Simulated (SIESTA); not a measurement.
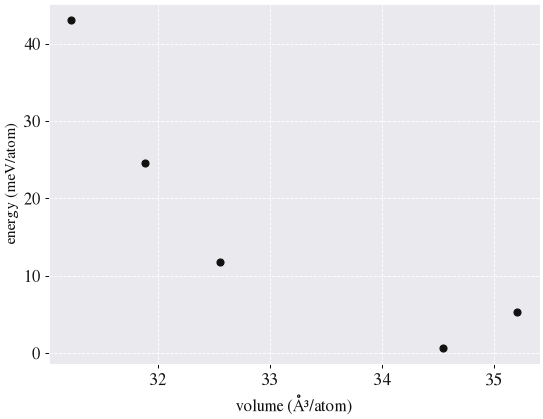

The plot gives the computed energy against volume for HgTe, space group F-43m (No. 216).

Structure:
```
Hg Te
1.0
     0.00000    3.21450    3.21450
     3.21450    0.00000    3.21450
     3.21450    3.21450    0.00000
Hg Te
1 1
Direct
  0.00000 0.00000 0.00000
  0.75000 0.75000 0.75000
```

Computed with SIESTA 5.4.2: DFT in numerical atomic orbitals with pseudopotentials, no spin polarisation; energies at scaled volumes of the given cell, shape and fractions fixed, counted from the fit's minimum, third-order Birch-Murnaghan fit. Level: PBEsol with D3(BJ).

- k mesh: 7×7×7
- occupations: Fermi–Dirac
- smearing width: 0.05 eV
- potentials: PseudoDojo 0.4 standard, converted to PSML
- program settings: basis DZP, mesh cutoff 800 Ry

The points at volume 33.22 Å³/atom and 33.88 Å³/atom are left out of the plot. What values does the calculation give there?

```
volume (Å³/atom)  energy (meV/atom)
           33.22               3.87
           33.88               0.23
```

Limits of the calculation: short basis over semicore shells; spin-orbit coupling left out, heavy elements; valence orbitals made in semicore potential.

Run time: the PBEsol+D3(BJ) equation of state behind this (2 atoms in its input) took 7.4 min (wall time) on one thread of Intel Xeon at 2.5 GHz (Skylake/Cascade Lake). The host was shared with other jobs.
